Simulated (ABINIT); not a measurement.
# Electron bands of KBr

KBr, cubic, space group Pm3̄m (No. 221), a = 4.043 Å. The plot shows bands calculated in ABINIT with the LDA functional (a plane-wave cutoff of 871 eV). Dots are the computed points. Zero is the top of the valence band.

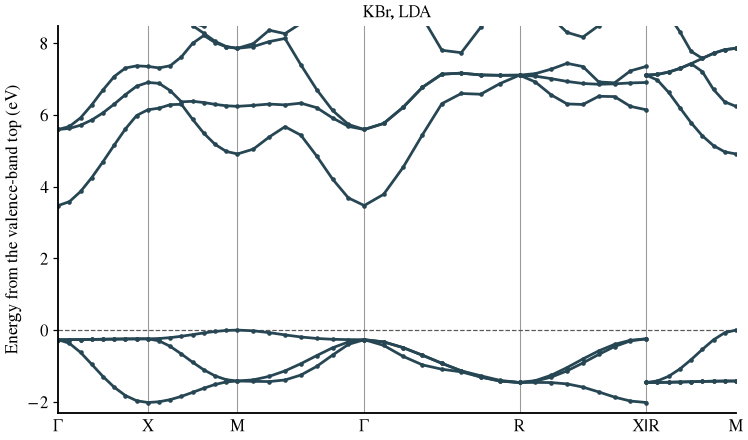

Along this path the valence-band top lies at M and the conduction-band bottom at Γ. The gap between them is 3.47 eV and indirect; the smallest vertical gap is 3.74 eV, at Γ. The uppermost set of filled bands, three in number, spans 2.0 eV on these lines. Gaps from LDA tend to fall short of measured ones, often by a third or more. The run leaves out spin–orbit coupling, which splits some of these bands by up to a few tenths of an eV. This is not the usual form of KBr, which has the space group Fm3̄m.

| point | highest filled (eV) | lowest empty (eV) | difference (eV) |
| --- | --- | --- | --- |
| Γ | −0.27 | 3.47 | 3.74 |
| X | −0.24 | 6.14 | 6.39 |
| M | 0.00 | 4.91 | 4.91 |
| R | −1.46 | 7.11 | 8.57 |

Measured cost of this study's runs, whether or not they are used above (ABINIT, LDA, KBr, 2 atoms, cutoff 32 Ha), all on 4 MPI ranks of Arm Neoverse V1, shared host:

| run | k-mesh | wall time |
| --- | --- | --- |
| SCF | 6×6×6 | 9.2 s |
| bands | – | 17 s |

Each time is that of one step. Some steps read the files of earlier runs, which need not all be listed here.
